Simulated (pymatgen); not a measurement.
# Sc₄C₃: X-ray and neutron lines compared

Sc₄C₃, cubic, space group I4̄3d (No. 220); a = 7.214 Å (computed by DFT). The two patterns below are simulations from the same structure, for X-rays of 0.4592 Å and neutrons of 1.1545 Å (without magnetic scattering). The axis d doesn’t depend on the wavelength, so lines of the same planes stand at the same place.

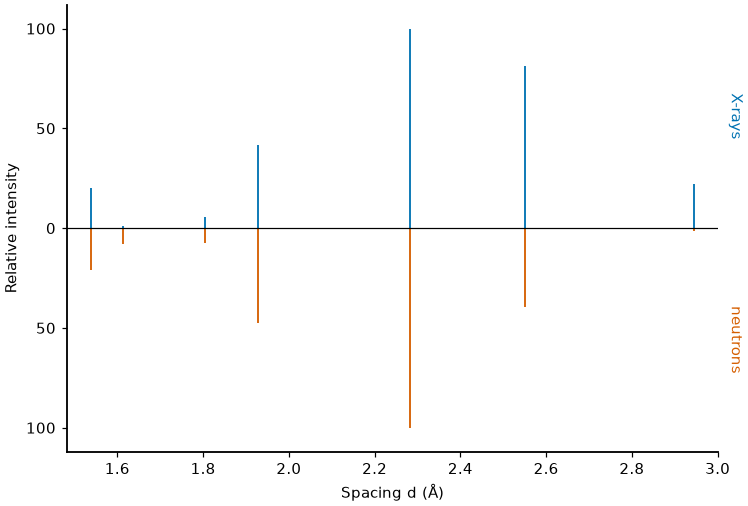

(310), at d = 2.281 Å, is the strongest line with both in the range shown. (220) goes from 81 % with X-rays to 39 % with neutrons. X-rays scatter from electrons, so Sc with 21 of them outweighs C with 6, and the atoms' scattering falls off towards small d. Neutrons scatter from nuclei, without such a fall-off, and with scattering lengths that have nothing to do with the number of electrons: 12.3 fm for Sc and 6.6 fm for C. The X-ray pattern was computed with the atoms at rest, the neutron pattern with a B factor of 0.7 Å². Both patterns are scaled to their strongest line in the range shown; lines under about 1 % are missing. Whether Sc₄C₃ takes this structure at room conditions isn't tested here.

What the underlying runs cost (pymatgen, Sc4C3), all on 1 thread of Arm Neoverse V1, shared host:

| run | wall time |
| --- | --- |
| X-ray powder pattern | 1.5 s |
| neutron powder pattern | 1.5 s |
